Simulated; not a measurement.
**Run report: Hf5AlN6, geometry relaxation (part 1 of 3)**

- system: Hf5AlN6 (P4/mmm, 12 atoms in the cell)
- method: DFT PBE, scalar-relativistic, plane waves, PAW, no spin polarisation

The structure was made by a generator, so it may or may not be a known phase.

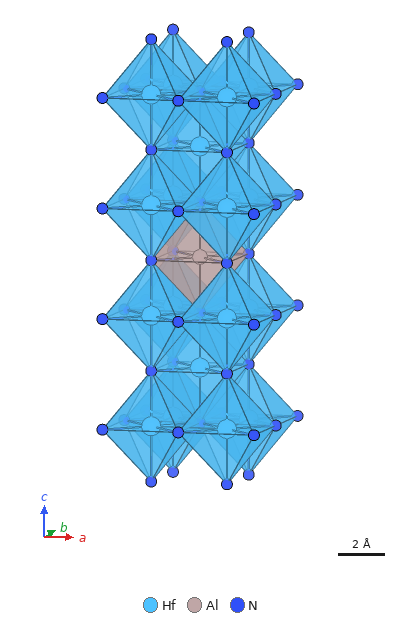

**Figure 1.** The structure as given in the input (polyhedral view of the cell of the calculation, seen slightly off an axis; polyhedra are completed across the faces of the cell). An atom can appear more than once, as a periodic image.

### The input
```yaml
crystal:
  lattice:
    - [3.45858573, 0.0, 0.0]
    - [0.0, 3.45858573, 0.0]
    - [0.0, 0.0, 14.67353652]
  atoms:
    - { symbol: Hf, position: [0.0, 0.0, 0.0] }
    - { symbol: Hf, position: [0.5, 0.5, 0.83333333] }
    - { symbol: Hf, position: [0.0, 0.0, 0.66666667] }
    - { symbol: Hf, position: [0.0, 0.0, 0.33333333] }
    - { symbol: Hf, position: [0.5, 0.5, 0.16666667] }
    - { symbol: Al, position: [0.5, 0.5, 0.5] }
    - { symbol: "N", position: [0.0, 0.0, 0.83333333] }
    - { symbol: "N", position: [0.5, 0.5, 0.66666667] }
    - { symbol: "N", position: [0.0, 0.0, 0.5] }
    - { symbol: "N", position: [0.5, 0.5, 0.33333333] }
    - { symbol: "N", position: [0.0, 0.0, 0.16666667] }
    - { symbol: "N", position: [0.5, 0.5, 0.0] }
basis:
  ecutwfc: 420
kpoints:
  mp_grid: { grid: [6, 6, 2] }
hamiltonian:
  xc: pbe
scf:
  occupations: { method: gaussian, width: 0.1 }
  lower_state_search: "off"
output:
  forces: true
  stress: true
  eigenvalues: true
relax:
  adjacent_minimum: "off"
  f_tol: 0.04
  max_steps: 70
  cell: { stress_tol: 0.4 }
```

Run as:
```bash
dft run input.yaml --threads 1 --pin off --max-ram 2560MiB --backend cpu --events-out ev --progress --plain --runs-dir out
```

### Output
```
Engine: dft, x86_64-unknown-linux-gnu
Pseudopotentials: kind: paw
Pseudopotential: Hf, paw, valence charge 26, recommended cutoff 420 eV (normal), Hf.paw
Pseudopotential: Al, paw, valence charge 3, recommended cutoff 420 eV (normal), Al.paw
Pseudopotential: N, paw, valence charge 5, recommended cutoff 420 eV (normal), N.paw
Functional definition: PBE
  parameter kappa = 0.804
  parameter beta = 0.06672455060314922
  exchange = pbe_x(kappa = kappa, mu = beta*pi^2/3)
  correlation = pbe_c(beta = beta)
Crystal: 12 atoms, lattice volume = 175.522 Å³
Basis set: ecut = 420 eV, 3421 PW (Γ), exchange–correlation on 48×48×200 points (8 copies of the dense FFT grid, shifted against one another)
Bands: 98, of which v1, the nominal top of the filled ones, is band 82 counted from 1 (81 counted from 0)
Symmetry: 16 space group operations
Space group: P4/mmm (ITA 123), of the structure as read, at distance tolerance 5.6e-5 Å
k-points: 20 of 72
Non-local potential: Hf, projectors of the file, l = 0: 3, l = 1: 2, l = 2: 2, l = 3: 3
Non-local potential: Al, projectors of the file, l = 0: 2, l = 1: 2, l = 2: 1
Non-local potential: N, projectors of the file, l = 0: 2, l = 1: 2, l = 2: 1
PAW form: soft (Blöchl's): semilocal exchange-correlation on the pseudo side does not see the compensation charge
PAW one-centre angular grid: Hf, 590 points (default); XC on 64 Gauss nodes
PAW one-centre angular grid: Al, 110 points (default); XC on 64 Gauss nodes
PAW one-centre angular grid: N, 110 points (default); XC on 64 Gauss nodes
Initial density: superposition of atomic densities (neutral atoms: chi_scale 0, normalization atom), corrected by the library's trained network
Initial wavefunctions: pseudopotential atomic-orbital guess
Functional: x = pbe(κ = 0.804, μ = 0.2195149727645171), c = pbe(β = 0.06672455060314922)
SCF iter   1: F=—  HF=-81460.711845 eV  |F-HF|=—  |Δ(HF+E_count)|=         —  Δρ=3.74e-3  dr2=1.57e-1  ethr=1.77e-3  ⟨swp⟩=4.7  Hψ=5948  notcnv=0  defer=4
preconditioner: auto → Resta (q_TF=auto, 2.695 Å⁻¹)  ε∞=5.2  [insulator: Δε(μ)=0.159 eV  Ē_g=16.849 eV  σ=0.100 eV  W_gap=0.60  n_scr=60 (ndim 8)  ℏωp=34.7 eV  f_vac=0.000  D(μ)=3.28/eV (n_scr^D=12)  ε∞_Penn≈5.2]
SCF iter   2: F=—  HF=-81460.702404 eV  |F-HF|=—  |Δ(HF+E_count)|=   9.44e-3  Δρ=1.46e-3  dr2=9.93e-3  ethr=9.64e-5  ⟨swp⟩=1.0  Hψ=2260  notcnv=0  defer=6
SCF iter   3: F=—  HF=-81460.701306 eV  |F-HF|=—  |Δ(HF+E_count)|=   1.10e-3  Δρ=6.15e-4  dr2=1.00e-3  ethr=6.09e-6  ⟨swp⟩=2.0  Hψ=2581  notcnv=0  defer=6
SCF iter   4: F=—  HF=-81460.701248 eV  |F-HF|=—  |Δ(HF+E_count)|=   5.83e-5  Δρ=2.89e-4  dr2=1.08e-4  ethr=6.16e-7  ⟨swp⟩=2.0  Hψ=3386  notcnv=0  defer=6
SCF iter   5: F=—  HF=-81460.701159 eV  |F-HF|=—  |Δ(HF+E_count)|=   8.87e-5  Δρ=9.25e-5  dr2=1.24e-5  ethr=6.60e-8  ⟨swp⟩=2.2  Hψ=3393  notcnv=0  defer=6
SCF iter   6: F=—  HF=-81460.701463 eV  |F-HF|=—  |Δ(HF+E_count)|=   3.04e-4  Δρ=2.00e-5  dr2=6.76e-7  ethr=7.59e-9  ⟨swp⟩=2.1  Hψ=3352  notcnv=0  defer=6
SCF iter   7: F=—  HF=-81460.701463 eV  |F-HF|=—  |Δ(HF+E_count)|=   1.19e-7  Δρ=7.34e-6  dr2=7.57e-8  ethr=6.13e-11  ⟨swp⟩=16.6  Hψ=11315  notcnv=0
SCF iter   8: F=-81460.701463 eV  HF=-81460.701463 eV  |F-HF|=7.67e-8  |Δ(HF+E_count)|=   3.26e-9  Δρ=3.96e-6  dr2=2.59e-8  ethr=4.64e-11  ⟨swp⟩=5.1  Hψ=7255  notcnv=0
SCF 1 converged in 8 iterations: F = -81460.701463 eV  dr2 = 2.59e-8
  greatest PAW one-centre occupation: 0.998 electrons in one spin orbital (limit 2), on the Hf atom at site 3 (counted from 0), in its partial waves of l = 3
relax step   1: F+E_penalty+E_count = -81460.70146256 eV  Δ(F+E_penalty+E_count) = +0.000e0 eV  max|allowed force component| = 3.639e-1 eV/Å  Δτ_max = 0.0000 Å  P = -35.628 GPa  Ω = 175.522 Å³  (8 SCF iters, dr2 threshold 1.00e-7 eV, accepted)
Crystal: 12 atoms, lattice volume = 151.570 Å³
Basis set: ecut = 420 eV, 2991 PW (Γ), exchange–correlation on 48×48×200 points (8 copies of the dense FFT grid, shifted against one another)
Initial density: handed on by an earlier stage of this run
Initial wavefunctions: those handed on with the density
SCF iter   1: F=—  HF=-81465.677583 eV  |F-HF|=—  |Δ(HF+E_count)|=         —  Δρ=1.85e-2  dr2=8.18e0  ethr=3.10e-3  ⟨swp⟩=7.3  Hψ=6550  notcnv=0  defer=7
preconditioner: auto → Kerker (q_TF=auto, 2.762 Å⁻¹)  [metal: Δε(μ)=0.089 eV  Ē_g=17.302 eV  σ=0.100 eV  W_gap=0.40  n_scr=60 (ndim 8)  ℏωp=37.3 eV  f_vac=0.000  D(μ)=3.45/eV (n_scr^D=20)]
SCF iter   2: F=—  HF=-81465.423856 eV  |F-HF|=—  |Δ(HF+E_count)|=   2.54e-1  Δρ=1.02e-2  dr2=4.74e0  ethr=3.10e-3  ⟨swp⟩=1.0  Hψ=2260  notcnv=0  defer=11
SCF iter   3: F=—  HF=-81465.160423 eV  |F-HF|=—  |Δ(HF+E_count)|=   2.63e-1  Δρ=7.50e-3  dr2=9.55e-1  ethr=2.91e-3  ⟨swp⟩=2.1  Hψ=2025  notcnv=0  defer=17
SCF iter   4: F=—  HF=-81465.082758 eV  |F-HF|=—  |Δ(HF+E_count)|=   7.77e-2  Δρ=3.93e-3  dr2=4.79e-2  ethr=5.86e-4  ⟨swp⟩=2.3  Hψ=2938  notcnv=0  defer=185
SCF iter   5: F=—  HF=-81465.072891 eV  |F-HF|=—  |Δ(HF+E_count)|=   9.87e-3  Δρ=1.97e-3  dr2=1.73e-2  ethr=2.94e-5  ⟨swp⟩=2.0  Hψ=3431  notcnv=0  defer=185
SCF iter   6: F=—  HF=-81465.068488 eV  |F-HF|=—  |Δ(HF+E_count)|=   4.40e-3  Δρ=8.25e-4  dr2=4.30e-3  ethr=1.06e-5  ⟨swp⟩=2.0  Hψ=3244  notcnv=0  defer=185
SCF iter   7: F=—  HF=-81465.068238 eV  |F-HF|=—  |Δ(HF+E_count)|=   2.50e-4  Δρ=6.00e-4  dr2=2.01e-3  ethr=2.64e-6  ⟨swp⟩=2.0  Hψ=3376  notcnv=0  defer=185
SCF iter   8: F=—  HF=-81465.068044 eV  |F-HF|=—  |Δ(HF+E_count)|=   1.93e-4  Δρ=2.42e-4  dr2=2.02e-4  ethr=1.24e-6  ⟨swp⟩=2.0  Hψ=2034  notcnv=0  defer=185
SCF iter   9: F=—  HF=-81465.068152 eV  |F-HF|=—  |Δ(HF+E_count)|=   1.07e-4  Δρ=8.40e-5  dr2=5.08e-5  ethr=1.24e-7  ⟨swp⟩=2.0  Hψ=3540  notcnv=0  defer=185
SCF iter  10: F=—  HF=-81465.068133 eV  |F-HF|=—  |Δ(HF+E_count)|=   1.89e-5  Δρ=6.09e-5  dr2=6.23e-6  ethr=3.12e-8  ⟨swp⟩=2.0  Hψ=3403  notcnv=0  defer=185
SCF iter  11: F=-81465.068130 eV  HF=-81465.068131 eV  |F-HF|=9.07e-7  |Δ(HF+E_count)|=   1.59e-6  Δρ=1.93e-5  dr2=1.12e-6  ethr=7.36e-10  ⟨swp⟩=10.4  Hψ=10035  notcnv=0
the search or the solves at the SCF's close seem to have found levels that the self-consistency loop had missed (the run counts 2). By its estimate they hold under 1e-12 electrons; where the run keeps them, the occupations were computed again with them
SCF 2 converged in 11 iterations: F = -81465.068130 eV  dr2 = 1.12e-6
  greatest PAW one-centre occupation: 0.998 electrons in one spin orbital (limit 2), on the Hf atom at site 3 (counted from 0), in its partial waves of l = 0
relax step   2: F+E_penalty+E_count = -81465.06813023 eV  Δ(F+E_penalty+E_count) = -4.367e0 eV  max|allowed force component| = 1.017e0 eV/Å  Δτ_max = 0.0141 Å  P = -19.346 GPa  Ω = 151.570 Å³  energy of the carried Pulay correction = +5.016e-2 eV  (11 SCF iters, dr2 threshold 1.20e-6 eV, accepted)
Crystal: 12 atoms, lattice volume = 130.003 Å³
Basis set: ecut = 420 eV, 2565 PW (Γ), exchange–correlation on 48×48×200 points (8 copies of the dense FFT grid, shifted against one another)
SCF iter   1: F=—  HF=-81466.759698 eV  |F-HF|=—  |Δ(HF+E_count)|=         —  Δρ=2.40e-2  dr2=5.51e0  ethr=3.10e-3  ⟨swp⟩=7.0  Hψ=6707  notcnv=0  defer=18
preconditioner: auto → Resta (q_TF=auto, 2.833 Å⁻¹)  ε∞=6.1  [insulator: Δε(μ)=0.174 eV  Ē_g=17.781 eV  σ=0.100 eV  W_gap=0.69  n_scr=46 (ndim 8)  ℏωp=40.3 eV  f_vac=0.000  D(μ)=2.51/eV (n_scr^D=6)  ε∞_Penn≈6.1]
SCF iter   2: F=—  HF=-81466.291468 eV  |F-HF|=—  |Δ(HF+E_count)|=   4.68e-1  Δρ=1.09e-2  dr2=1.19e0  ethr=3.10e-3  ⟨swp⟩=2.2  Hψ=2390  notcnv=0  defer=174
SCF iter   3: F=—  HF=-81466.139159 eV  |F-HF|=—  |Δ(HF+E_count)|=   1.52e-1  Δρ=3.28e-3  dr2=3.18e-2  ethr=7.33e-4  ⟨swp⟩=2.6  Hψ=2378  notcnv=0  defer=196
SCF iter   4: F=—  HF=-81466.132464 eV  |F-HF|=—  |Δ(HF+E_count)|=   6.70e-3  Δρ=9.84e-4  dr2=1.45e-3  ethr=1.95e-5  ⟨swp⟩=2.0  Hψ=3315  notcnv=0  defer=194
SCF iter   5: F=—  HF=-81466.131411 eV  |F-HF|=—  |Δ(HF+E_count)|=   1.05e-3  Δρ=5.27e-4  dr2=2.94e-4  ethr=8.90e-7  ⟨swp⟩=2.0  Hψ=3402  notcnv=0  defer=194
SCF iter   6: F=—  HF=-81466.131303 eV  |F-HF|=—  |Δ(HF+E_count)|=   1.08e-4  Δρ=1.95e-4  dr2=4.77e-5  ethr=1.80e-7  ⟨swp⟩=2.0  Hψ=3366  notcnv=0  defer=194
SCF iter   7: F=—  HF=-81466.131288 eV  |F-HF|=—  |Δ(HF+E_count)|=   1.45e-5  Δρ=4.93e-5  dr2=2.82e-6  ethr=2.93e-8  ⟨swp⟩=2.0  Hψ=2942  notcnv=0  defer=194
SCF iter   8: F=-81466.131288 eV  HF=-81466.131288 eV  |F-HF|=1.89e-7  |Δ(HF+E_count)|=   4.60e-7  Δρ=1.59e-5  dr2=2.73e-7  ethr=7.36e-10  ⟨swp⟩=11.5  Hψ=10112  notcnv=0
the search or the solves at the SCF's close seem to have found levels that the self-consistency loop had missed (the run counts 5). By its estimate they hold under 1e-12 electrons; where the run keeps them, the occupations were computed again with them
SCF 3 converged in 8 iterations: F = -81466.131288 eV  dr2 = 2.73e-7
relax step   3: F+E_penalty+E_count = -81466.13128768 eV  Δ(F+E_penalty+E_count) = -1.063e0 eV  max|allowed force component| = 9.989e-1 eV/Å  Δτ_max = 0.1950 Å  P = +13.926 GPa  Ω = 130.003 Å³  energy of the carried Pulay correction = +1.021e-1 eV  (8 SCF iters, dr2 threshold 1.20e-6 eV, accepted)
Crystal: 12 atoms, lattice volume = 137.538 Å³
Basis set: ecut = 420 eV, 2693 PW (Γ), exchange–correlation on 48×48×200 points (8 copies of the dense FFT grid, shifted against one another)
iter 1 solved again at ethr=7.86e-4 eV; its pass at ethr=3.10e-3 eV (dr2=1.28e0 eV) is discarded
SCF iter   1: F=—  HF=-81466.533812 eV  |F-HF|=—  |Δ(HF+E_count)|=         —  Δρ=1.17e-2  dr2=1.29e0  ethr=7.86e-4  ⟨swp⟩=2.0  Hψ=8513  notcnv=0
preconditioner: auto → Kerker (q_TF=auto, 2.807 Å⁻¹)  [metal: Δε(μ)=0.040 eV  Ē_g=17.603 eV  σ=0.100 eV  W_gap=0.22  n_scr=52 (ndim 8)  ℏωp=39.2 eV  f_vac=0.002  D(μ)=4.00/eV (n_scr^D=28)]
SCF iter   2: F=—  HF=-81466.471529 eV  |F-HF|=—  |Δ(HF+E_count)|=   6.23e-2  Δρ=5.17e-3  dr2=6.55e-1  ethr=7.86e-4  ⟨swp⟩=2.4  Hψ=2221  notcnv=0
SCF iter   3: F=—  HF=-81466.434471 eV  |F-HF|=—  |Δ(HF+E_count)|=   3.71e-2  Δρ=2.94e-3  dr2=2.34e-1  ethr=4.02e-4  ⟨swp⟩=2.6  Hψ=2272  notcnv=0
SCF iter   4: F=—  HF=-81466.416716 eV  |F-HF|=—  |Δ(HF+E_count)|=   1.78e-2  Δρ=2.32e-3  dr2=3.06e-2  ethr=1.44e-4  ⟨swp⟩=2.0  Hψ=3049  notcnv=0  defer=86
SCF iter   5: F=—  HF=-81466.410189 eV  |F-HF|=—  |Δ(HF+E_count)|=   6.53e-3  Δρ=1.62e-3  dr2=1.09e-2  ethr=1.88e-5  ⟨swp⟩=2.0  Hψ=2506  notcnv=0  defer=86
SCF iter   6: F=—  HF=-81466.408474 eV  |F-HF|=—  |Δ(HF+E_count)|=   1.71e-3  Δρ=5.05e-4  dr2=8.21e-4  ethr=6.71e-6  ⟨swp⟩=2.0  Hψ=2987  notcnv=0  defer=86
SCF iter   7: F=—  HF=-81466.408401 eV  |F-HF|=—  |Δ(HF+E_count)|=   7.26e-5  Δρ=3.77e-4  dr2=2.10e-4  ethr=5.04e-7  ⟨swp⟩=2.5  Hψ=3508  notcnv=0  defer=104
SCF iter   8: F=—  HF=-81466.408262 eV  |F-HF|=—  |Δ(HF+E_count)|=   1.39e-4  Δρ=1.44e-4  dr2=4.88e-5  ethr=1.29e-7  ⟨swp⟩=2.0  Hψ=3437  notcnv=0  defer=111
SCF iter   9: F=—  HF=-81466.408244 eV  |F-HF|=—  |Δ(HF+E_count)|=   1.85e-5  Δρ=6.61e-5  dr2=7.35e-6  ethr=3.00e-8  ⟨swp⟩=2.0  Hψ=3414  notcnv=0  defer=113
SCF iter  10: F=—  HF=-81466.408242 eV  |F-HF|=—  |Δ(HF+E_count)|=   1.73e-6  Δρ=3.23e-5  dr2=1.83e-6  ethr=4.51e-9  ⟨swp⟩=2.0  Hψ=3357  notcnv=0  defer=113
SCF iter  11: F=-81466.408241 eV  HF=-81466.408242 eV  |F-HF|=1.58e-7  |Δ(HF+E_count)|=   3.88e-7  Δρ=1.25e-5  dr2=2.57e-7  ethr=7.36e-10  ⟨swp⟩=10.1  Hψ=9342  notcnv=0
SCF 4 converged in 11 iterations: F = -81466.408241 eV  dr2 = 2.57e-7
relax step   4: F+E_penalty+E_count = -81466.40824143 eV  Δ(F+E_penalty+E_count) = -2.770e-1 eV  max|allowed force component| = 4.520e-1 eV/Å  Δτ_max = 0.0451 Å  P = -1.828 GPa  Ω = 137.538 Å³  energy of the carried Pulay correction = +8.313e-2 eV  (11 SCF iters, dr2 threshold 1.20e-6 eV, accepted)
Crystal: 12 atoms, lattice volume = 136.530 Å³
iter 1 solved again at ethr=8.38e-6 eV; its pass at ethr=3.10e-3 eV (dr2=1.37e-2 eV) is discarded
```

The PBE cell relaxation behind this (12 atoms in its input) took 5.5 min (wall time) on one thread of Intel Xeon at 2.5 GHz (Skylake/Cascade Lake), with a peak memory of 0.63 GiB. The host was shared, so the time is rough. The program was a development build.
